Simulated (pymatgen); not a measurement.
# Diffraction lines of GaCuSe₂

GaCuSe₂ is tetragonal, space group I4̄2d (No. 122). This is a computed pattern, not a measured one: kinematic X-ray intensities for Mo Kα₁ radiation (0.7093 Å) from 2° to 25°, with B factors of 0.9 to 1.0 Å² and neutral spherical atoms. Lines under 2 % of the strongest are left out.

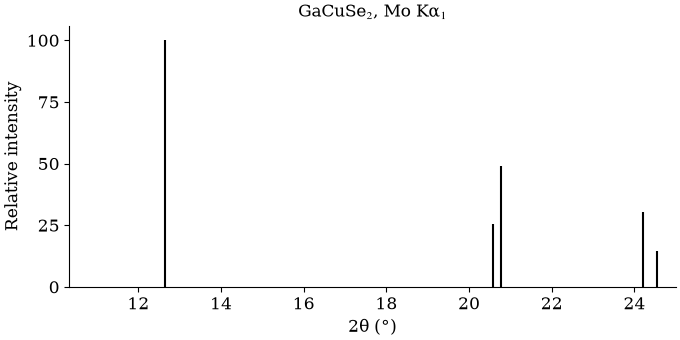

**Where would the line at 24.21° stand with Cr Kα radiation (2.291 Å)?** The spacing stays at 1.691 Å, so sin θ = 2.291 / (2 × 1.691) = 0.6774 and 2θ = 85.3°.

**(220) stands at 20.57° and (112) at 12.63°. What are a and c of this tetragonal cell?** (220) gives a = d√(h² + k²) = 1.987 × 2.828 = 5.62 Å. With it (112), at d = 3.223 Å, leaves l²/c² = 1/d² − (h² + k²)/a² = 0.0329 Å⁻², so c = 11.03 Å.

**What d belongs to the highest line, at 2θ = 12.63°?** d = λ / (2 sin θ) = 0.7093 / (2 × sin 6.315°) = 3.224 Å; the planes are (112).

The run (pymatgen, X-ray powder pattern, GaCuSe2) took 2.2 s on 1 thread of Arm Neoverse N1, shared host.
